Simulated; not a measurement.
Single-point calculation of FeCo

System: FeCo (Pm-3m, 2 atoms in the cell).
Method: DFT PBEsol, scalar-relativistic, plane waves, PAW, spin-polarised.

The structure derives from an entry of the Crystallography Open Database. It belongs to a series of runs on one base structure; here: volume 10.804 Å³/atom. Figures and captions count atoms from 1; the log counts them from 0 in places.

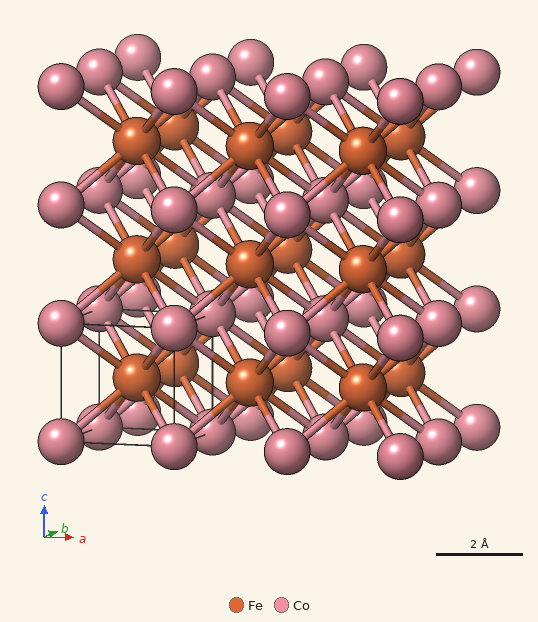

The structure (ball-and-stick view of the cell of the calculation, repeated 3 × 2 × 3, seen slightly off an axis). An atom can appear more than once, as a periodic image. Near neighbours in the periodic cell (some may lie outside the picture): Fe has 8 Co at 2.41 Å; Co has 8 Fe at 2.41 Å.

Input:
```yaml
crystal:
  lattice:
    - [2.7853267053, 0.0, 0.0]
    - [0.0, 2.7853267053, 0.0]
    - [0.0, 0.0, 2.7853267053]
  atoms:
    - { symbol: Fe, position: [0.5, 0.5, 0.5], spin: 3.12 }
    - { symbol: Co, position: [0.0, 0.0, 0.0], spin: 2.01 }
basis:
  ecutwfc: 420
  ecutrho_ratio: 4
kpoints:
  mp_grid: { grid: [12, 12, 12] }
hamiltonian:
  xc: pbesol
scf:
  occupations: { method: gaussian, width: 0.05 }
output:
  forces: true
  stress: true
  eigenvalues: true
  populations: true
magnetization:
  spin_polarized: true
```

Machine: 4 threads of Intel Xeon (Granite Rapids), 64 GiB of memory available, shared host.

Run as:
```bash
dft run input.yaml --threads 4 --pin off --max-ram 7168MiB --backend cpu --events-out ev --progress --plain --runs-dir out
```

Output:
```
Engine: dft, x86_64-unknown-linux-gnu
Pseudopotentials: kind: paw
Pseudopotential: Fe, paw, valence charge 16, recommended cutoff 420 eV (normal), Fe.paw
Pseudopotential: Co, paw, valence charge 17, recommended cutoff 420 eV (normal), Co.paw
Functional definition: PBEsol
  exchange = pbesol_x
  correlation = pbesol_c
Crystal: 2 atoms, lattice volume = 21.609 Å³
Basis set: ecut = 420 eV, 437 PW (Γ), exchange–correlation on 40×40×40 points (8 copies of the dense FFT grid, shifted against one another)
Bands: 24, of which v1, the nominal top of the filled ones, is band 17 counted from 1 (16 counted from 0)
Symmetry: 48 space group operations
Space group: Pm-3m (ITA 221), of the structure as read, at distance tolerance 2.8e-5 Å
Magnetic group: BNS 221.92 (UNI 1594), of the structure as read, at distance tolerance 2.8e-5 Å
k-points: 84 of 1728
Non-local potential: Fe, projectors of the file, l = 0: 3, l = 1: 2, l = 2: 3, l = 3: 1
Non-local potential: Co, projectors of the file, l = 0: 3, l = 1: 2, l = 2: 3, l = 3: 1
PAW form: soft (Blöchl's): semilocal exchange-correlation on the pseudo side does not see the compensation charge
PAW frozen core: Fe, regenerated for the run's functional, and the local potential with it (the file was generated under x = pbe(κ = 0.804, μ = 0.2195149727645171), c = pbe(β = 0.06672455060314922))
PAW frozen core: Co, regenerated for the run's functional, and the local potential with it (the file was generated under x = pbe(κ = 0.804, μ = 0.2195149727645171), c = pbe(β = 0.06672455060314922))
PAW one-centre angular grid: Fe, 590 points (default); XC on 64 Gauss nodes
PAW one-centre angular grid: Co, 590 points (default); XC on 64 Gauss nodes
Initial density: superposition of atomic densities (chi_scale 0.1, normalization cell)
Starting moments: Σ|m| = 5.13 μB on 2 of 2 sites
Initial wavefunctions: pseudopotential atomic-orbital guess
Functional: x = pbesol(κ = 0.804, μ = 0.12345679012345678), c = pbesol(β = 0.046)
SCF iter   1: F=—  HF=-9541.813438 eV  |F-HF|=—  |Δ(HF+E_count)|=         —  Δρ=9.75e-2 (↑7.16e-2 ↓9.75e-2)  dr2=3.21e0  dr2_m=2.32e-1  M=4.556 μB ∫|m|=4.620 μB  β_m=0.30  ethr=3.10e-3  ⟨swp⟩=5.3  Hψ=15093  notcnv=0
Mixer restart at iter 1: flushing history
preconditioner: auto → none  [metal: Δε(μ)=0.015 eV  Ē_g=10.357 eV  σ=0.050 eV  W_gap=0.17  n_scr=6 (ndim 8)  ℏωp=32.9 eV  f_vac=0.000  D(μ)=1.01/eV (n_scr^D=6)  sad-step TF]
SCF iter   2: F=—  HF=-9540.751488 eV  |F-HF|=—  |Δ(HF+E_count)|=    1.06e0  Δρ=4.20e-2 (↑1.84e-2 ↓4.20e-2)  dr2=3.41e-1  dr2_m=9.73e-2  M=4.590 μB ∫|m|=4.685 μB  β_m=0.37  ethr=3.10e-3  ⟨swp⟩=2.7  Hψ=8074  notcnv=0  defer=334
SCF iter   3: F=—  HF=-9541.263296 eV  |F-HF|=—  |Δ(HF+E_count)|=   5.12e-1  Δρ=1.71e-2 (↑1.71e-2 ↓1.62e-2)  dr2=3.86e-2  dr2_m=3.65e-2  M=4.552 μB ∫|m|=4.688 μB  β_m=0.46  ethr=1.03e-3  ⟨swp⟩=2.2  Hψ=5703  notcnv=0  defer=334
SCF iter   4: F=—  HF=-9541.630875 eV  |F-HF|=—  |Δ(HF+E_count)|=   3.68e-1  Δρ=2.36e-2 (↑1.80e-2 ↓2.36e-2)  dr2=2.22e-1  dr2_m=1.29e-2  M=4.529 μB ∫|m|=4.679 μB  β_m=0.39  ethr=1.17e-4  ⟨swp⟩=3.0  Hψ=8365  notcnv=0  defer=332
SCF iter   5: F=—  HF=-9541.799137 eV  |F-HF|=—  |Δ(HF+E_count)|=   1.68e-1  Δρ=8.33e-3 (↑8.33e-3 ↓6.99e-3)  dr2=2.31e-2  dr2_m=3.90e-3  M=4.513 μB ∫|m|=4.679 μB  β_m=0.70  ethr=1.17e-4  ⟨swp⟩=2.6  Hψ=8325  notcnv=0  defer=336
SCF iter   6: F=—  HF=-9541.897700 eV  |F-HF|=—  |Δ(HF+E_count)|=   9.86e-2  Δρ=1.72e-3 (↑1.72e-3 ↓8.25e-4)  dr2=4.21e-4  dr2_m=1.92e-4  M=4.491 μB ∫|m|=4.677 μB  β_m=0.65  ethr=7.00e-5  ⟨swp⟩=2.2  Hψ=8562  notcnv=0  defer=338
SCF iter   7: F=—  HF=-9541.897658 eV  |F-HF|=—  |Δ(HF+E_count)|=   4.19e-5  Δρ=5.91e-4 (↑5.91e-4 ↓3.94e-4)  dr2=1.42e-5  dr2_m=3.83e-5  M=4.492 μB ∫|m|=4.677 μB  β_m=0.83  ethr=1.28e-6  ⟨swp⟩=2.0  Hψ=6387  notcnv=0  defer=338
SCF iter   8: F=—  HF=-9541.897944 eV  |F-HF|=—  |Δ(HF+E_count)|=   2.85e-4  Δρ=2.77e-4 (↑6.03e-5 ↓2.77e-4)  dr2=1.32e-5  dr2_m=3.10e-6  M=4.489 μB ∫|m|=4.676 μB  β_m=0.83  ethr=4.29e-8  ⟨swp⟩=2.0  Hψ=6831  notcnv=0  defer=338
SCF iter   9: F=—  HF=-9541.897944 eV  |F-HF|=—  |Δ(HF+E_count)|=   7.55e-7  Δρ=6.73e-5 (↑1.82e-5 ↓6.73e-5)  dr2=7.30e-7  dr2_m=1.73e-7  M=4.489 μB ∫|m|=4.676 μB  β_m=0.92  ethr=4.00e-8  ⟨swp⟩=2.1  Hψ=5039  notcnv=0  defer=338
SCF iter  10: F=—  HF=-9541.897945 eV  |F-HF|=—  |Δ(HF+E_count)|=   1.40e-8  Δρ=8.98e-6 (↑6.96e-6 ↓8.98e-6)  dr2=2.76e-8  dr2_m=3.60e-9  M=4.489 μB ∫|m|=4.676 μB  β_m=0.92  ethr=2.21e-9  ⟨swp⟩=2.0  Hψ=6642  notcnv=0  defer=338
SCF iter  11: F=-9541.897944 eV  HF=-9541.897945 eV  |F-HF|=1.32e-8  |Δ(HF+E_count)|=   5.10e-9  Δρ=6.15e-6 (↑5.11e-6 ↓6.15e-6)  dr2=1.62e-8  dr2_m=1.13e-10  M=4.489 μB ∫|m|=4.676 μB  ethr=8.36e-11  ⟨swp⟩=5.8  Hψ=15009  notcnv=0
SCF 1 converged in 11 iterations: F = -9541.897944 eV  dr2 = 1.62e-8
  greatest PAW one-centre occupation: 1.002 electrons in one spin orbital (limit 2), on the Fe atom at site 0 (counted from 0), in its partial waves of l = 1
```

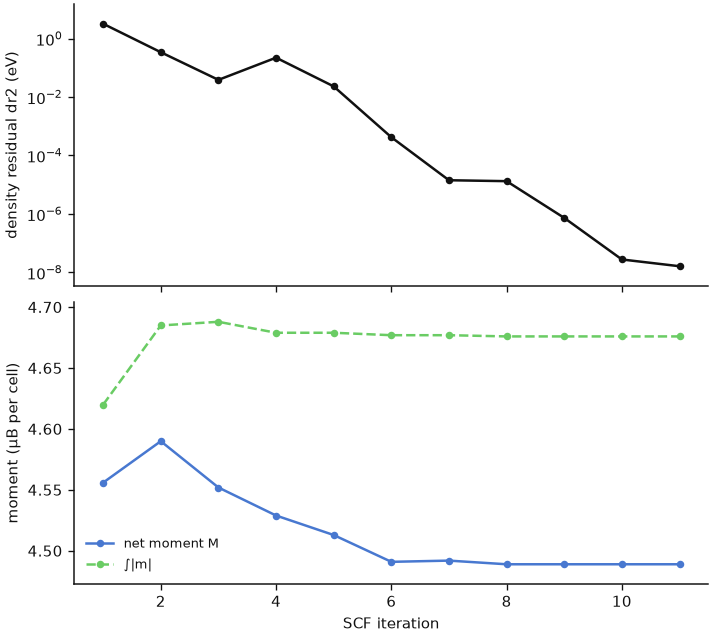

Convergence of the self-consistent field: density residual dr2 and magnetic moment against the SCF iteration. The residual comes down, with one marked jump up, by a factor of about 6, at step 4. The net moment goes from 4.6 to 4.5 μB per cell.

```
SCF converged after 11 iterations
Magnetization: 4.4890 μB (18.7445 up, 14.2555 down)
Absolute magnetization: 4.6761 μB (∫|ρ↑−ρ↓|, with the PAW one-centre terms)
Spin contamination: 0.0615 ħ² per cell (⟨S²⟩ above its minimum at these occupations)
Per-site moments (μB) at R_I (Å): [(2.730946002254895, 0.9950175199094679), (1.8155846831151567, 0.9950175199094679)]
Free energy (F): -9541.897944 eV
Harris-Foulkes:  -9541.897945 eV  (|F-HF|=1.32e-8)
Internal energy: -9541.896499 eV  (E = F + TS)
E sigma→0 (E₀):  -9541.897222 eV
Entropy (-TS):   -0.001446 eV (-0.723 meV/atom)
Fermi energy:    19.601878 eV
--- Per-component energies (eV) ---
  E_band       = -439.362104
  E_kinetic    = 804.778753
  E_local      = -4831.649574  (includes V_loc(G=0)·N_el)
  E_nonlocal   = 676.695806
  E_hartree    = 2026.259021
  E_xc         = -275.384399
  E_vxc        = -356.625868  (∫ρ·V_xc dr)
  E_paw        = -2818.170169  (= ΣΔE_a)
  E_vpaw       = -785.068590  (= ΣTr[D̂ρ^β])
  E_aug_tail   = 0.000835  (compensation charges beyond the density's cutoff)
  E_ewald      = -5124.794393
  E_core_change = 0.367621  (= ΣΔE_core)
  E_smearing   = -0.001446  (= −TS)
  E_closure    = 0.000000  (closes the sum)
  Σ components = -9541.897944   (vs F -9541.897944, Δ=0.00e0)
--- Forces (eV/Å), atoms counted from 1 ---
  atom   1  Fe     0.00000000    -0.00000000    -0.00000000
  atom   2  Co    -0.00000000     0.00000000     0.00000000
  max |Σ_I F_I| component: 2.95e-29 eV/Å
--- Stress (GPa, compression-positive) ---
        4.348153       0.000000       0.000000
        0.000000       4.348153       0.000000
        0.000000       0.000000       4.348153
  P = ⅓ Tr σ = 4.3482 GPa (43.482 kbar)
--- Band table (eV; the first three rows and the last of 168) ---
  k-point 0 ↑: bands = ["-76.6251", "-69.0317", "-39.9996", "-39.9996", "-39.9996", "-35.1607", "-35.1607", "-35.1607", "10.0189", "13.8297", "13.8297", "16.3816", "16.3816", "16.3816", "17.6601", "17.6601", "18.8388", "18.8388", "18.8388", "28.9194", "28.9194", "28.9194", "34.8095", "34.8095"]
  k-point 1 ↑: bands = ["-76.6248", "-69.0313", "-40.0028", "-39.9991", "-39.9991", "-35.1664", "-35.1606", "-35.1606", "10.1678", "13.8925", "13.8937", "16.3804", "16.3804", "16.4216", "17.5946", "17.6859", "18.7159", "18.7159", "18.7951", "27.9053", "29.1983", "29.1983", "34.8504", "35.5423"]
  k-point 2 ↑: bands = ["-76.6240", "-69.0302", "-40.0114", "-39.9977", "-39.9977", "-35.1819", "-35.1604", "-35.1604", "10.6051", "14.0663", "14.0772", "16.3833", "16.3833", "16.5393", "17.4022", "17.7606", "18.3928", "18.3928", "18.6676", "25.8727", "29.9868", "29.9868", "34.9768", "36.5633"]
  k-point 83 ↓: bands = ["-74.4033", "-65.8261", "-37.8873", "-37.8873", "-37.8873", "-32.1262", "-32.1262", "-32.1262", "16.7481", "16.7481", "16.7481", "17.1182", "17.1182", "17.1182", "20.1647", "20.1647", "21.1770", "21.1770", "28.4577", "28.4577", "28.4577", "28.8157", "28.8157", "28.8157"]
--- Löwdin populations: 2 sites ---
  site symbol       q [e]    m [muB]
     0     Fe     15.7573     2.8019
     1     Co     16.7633     1.8115
  spilling = 0.014526 (of n_electrons = 33.000000)
```

File populations.tsv:
```
# site	symbol	l	j	q_up	q_dn
# orbitals = lowdin
# n_electrons = 33.000000
# spilling = 0.014526
0	Fe	0_3S	-	0.992772	0.993222
0	Fe	0_4S	-	0.474966	0.483683
0	Fe	1_3P	-	2.998618	2.998229
0	Fe	2_3D	-	4.813224	2.002570
1	Co	0_3S	-	0.992836	0.992822
1	Co	0_4S	-	0.474789	0.485981
1	Co	1_3P	-	2.998776	2.997892
1	Co	2_3D	-	4.821031	2.999215
```

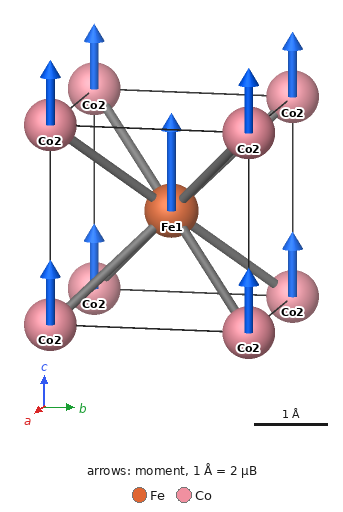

Magnetic moments of the sites as blue arrows (ball-and-stick view of the cell of the calculation, seen slightly off an axis; atoms are numbered from 1 in the order of the input); small moments hardly show. The run is collinear, so the axis drawn is arbitrary. Site moments: Fe1 (2.73 μB); Co2 (1.82 μB). They are counted near the atoms and needn't add up to the moment of the cell.

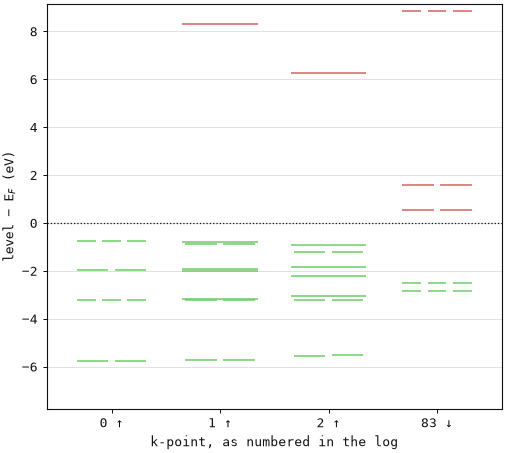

Kohn–Sham levels near the Fermi level (dotted) at the few k-points that the log prints; levels within 0.02 eV of each other stand side by side. The system is metallic on the full mesh.

Key numbers:

| quantity | value |
| --- | --- |
| outcome | converged |
| space group (tolerance 0.01 Å) | Pm-3m (221) |
| electrons treated | 33 |
| free energy | −9541.8979 eV |
| Fermi energy | 19.602 eV |
| gap on the k-point mesh | none (metallic) |
| net moment of the cell | 4.49 μB |
| integrated absolute moment | 4.68 μB |
| pressure | 4.35 GPa |
| largest force (length of the vector) | under 0.001 eV/Å |
| wall time | 1.6 s (CPU time 5.2 s) |
| peak memory | 0.47 GiB |
